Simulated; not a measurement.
# BAs: from ε₂ to the dielectric constant ε∞

BAs (space group F4̄3m, No. 216), a = 4.777 Å. The run used PBEsol, for independent particles, on a mesh of 12 × 12 × 12 k-points, with Gaussian lines of 0.17 eV full width.

By the Kramers–Kronig relation, ε₂ at all energies fixes ε₁ at zero, which with the ions held still is ε∞.

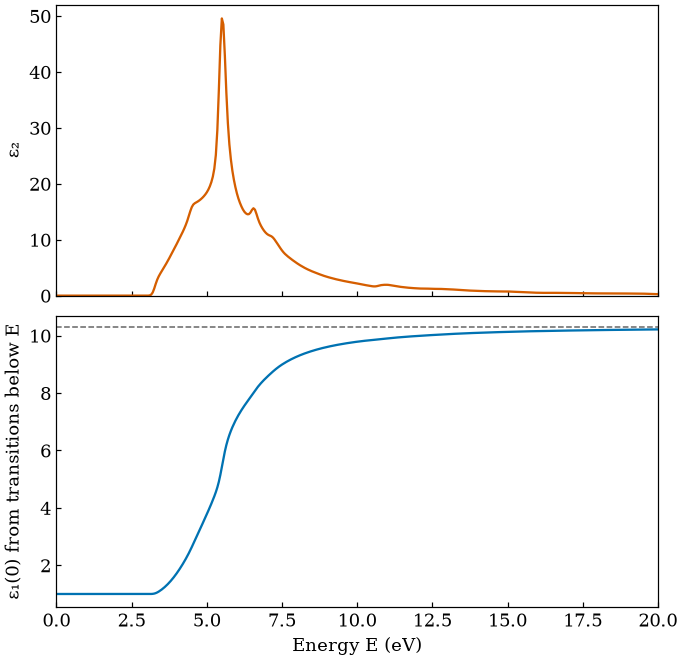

The lower curve adds up the transitions by ε₁(0) = 1 + (2/π) ∫ ε₂(E)/E dE, from zero to the energy on the axis. The dashed line marks where the run's own curve of ε₁ starts, 10.30. Half of what exceeds 1 is reached at 5.5 eV; transitions above 8 eV add 1.03. The integral ends at 10.21, within one per cent of that line. Weighted with E instead of 1/E, the same integral counts electrons: up to 20 eV it comes to 7.3 electrons for each BAs.

Without local fields ε∞ as a rule comes out larger than with them. The attraction between electron and hole is left out; it would move strength to lower energies. PBEsol as a rule gives too small a gap, and with it too large a dielectric constant.

Unless a measurement is named, the values are calculated.

The run (SCF and optical response, PBEsol, BAs, 2 atoms, k-mesh 8×8×8, cutoff 420 eV, dense mesh 12×12×12) took 5.5 s on 4 threads of Arm Neoverse V2, shared host.
